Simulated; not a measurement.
# Magnetic order in a calculation of VI₃

VI₃ in the hexagonal space group P6₃/mmc. Collinear spins, PBEsol+U. Red arrows stand for moments up, blue ones for moments down; the arrows' direction in space is only a way to draw them. Other atoms are drawn small. Thin lines mark a cell that repeats in the calculation.

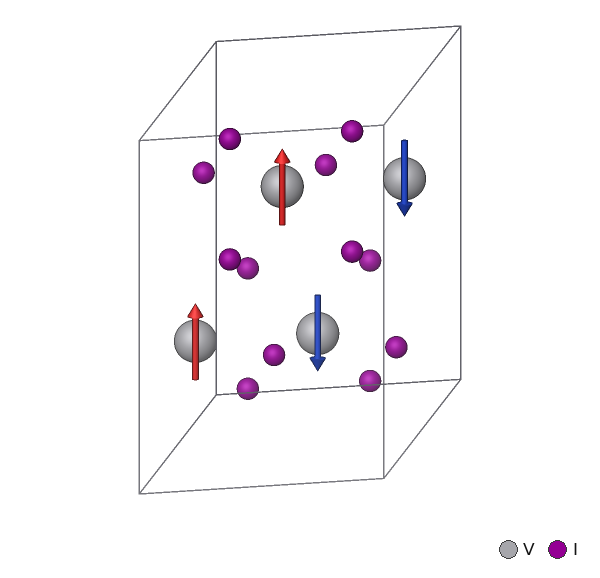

The V atoms carry 2.33 μB each, as the program attributes them to the atoms. Counted once each, as many moments point up as down, so the order is antiferromagnetic. Seen from any one V atom, both V at 3.67 Å are antiparallel; of the 6 V at 6.41 Å, 3 are parallel and 3 antiparallel. Whether this order is the lowest in energy takes runs of other orders to tell.

Cost of the run (SCF, PBEsol+U, spin-polarised, VI3, 16 atoms, k-mesh 4×4×3, cutoff 420 eV): 20 s of wall time on 4 threads of Intel Xeon Platinum 8488C (Sapphire Rapids), shared host.
